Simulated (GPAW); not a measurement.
# Electron bands of LiCl

LiCl, cubic, space group Fm3̄m (No. 225); a = 5.130 Å. The bands below were calculated in GPAW with the LDA functional (a plane-wave cutoff of 600 eV). Dots are the computed points. Zero is the top of the valence band.

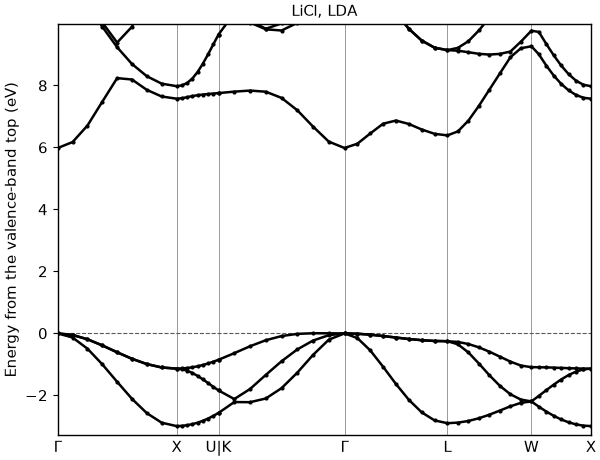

On the lines shown, the highest filled state is between Γ and K (about 25 % of the way from Γ), the lowest empty one at Γ. The gap is 5.98 eV, only 5 meV less than the smallest vertical one. The uppermost set of filled bands, three in number, spans 3.0 eV on these lines. LDA as a rule gives too small a gap, so the measured one is probably larger.

| point | highest filled (eV) | lowest empty (eV) | difference (eV) |
| --- | --- | --- | --- |
| Γ | −0.01 | 5.98 | 5.99 |
| X | −1.14 | 7.57 | 8.72 |
| U | −0.86 | 7.75 | 8.61 |
| K | −0.86 | 7.75 | 8.61 |
| L | −0.26 | 6.39 | 6.65 |
| W | −1.10 | 9.26 | 10.36 |

Wall times in the study that this comes from, which may hold more runs than are used here (GPAW, LDA, LiCl, 2 atoms, cutoff 600 eV), all on 4 MPI ranks of Intel Xeon 6975P-C (Granite Rapids), shared host:

| run | k-mesh | wall time |
| --- | --- | --- |
| SCF | 8×8×8 | 3.7 s |
| bands | – | 4.1 s |

Each time is that of one step. Some steps read the files of earlier runs, which need not all be listed here.
